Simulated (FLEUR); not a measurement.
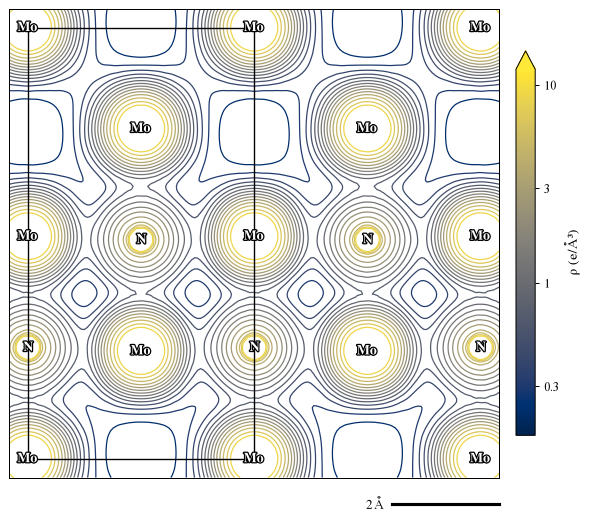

*Mo$_{2}$N. Total electron density on the (100) plane of the conventional cell.*

Space group I4₁/amd.

Level of theory: Kohn-Sham DFT of a periodic cell, PBE, all-electron in FLEUR MaX-R8.1 (later development tree).

```xyz
12
Lattice="4.2000 0.0000 0.0000 0.0000 4.2000 0.0000 0.0000 0.0000 8.0000" Properties=species:S:1:pos:R:3 pbc="T T T"
Mo    0.0000    0.0000    5.9360
Mo    2.1000    2.1000    1.9360
Mo    2.1000    0.0000    3.9360
Mo    0.0000    2.1000    7.9360
Mo    2.1000    0.0000    0.0640
Mo    0.0000    2.1000    4.0640
Mo    0.0000    0.0000    2.0640
Mo    2.1000    2.1000    6.0640
N     0.0000    2.1000    2.0000
N     2.1000    0.0000    6.0000
N     0.0000    0.0000    0.0000
N     2.1000    2.1000    4.0000
```

Interpret the plot.

Answer.
- The plane passes through Mo and N nuclei.
- Mo–N (2.06 Å): the density is about 0.7 e/Å³ at the midpoint.
- Mo–Mo (2.81 Å): ρ at the midpoint is about 0.35 e/Å³.
- Mo–Mo (2.90 Å): the density is about 0.3 e/Å³ at the midpoint.
- Mo–Mo (2.99 Å): ρ is about 0.26 e/Å³ halfway.
- Between the atoms the lowest density in this plane is 0.17 e/Å³.

Cost: the PBE single point behind this (6 atoms in its input) took 2.9 min of wall time on one thread of Arm Neoverse V2. Command: `inpgen -f crystal.txt -profile fast; fleur_MPI`. The host was shared with other jobs.
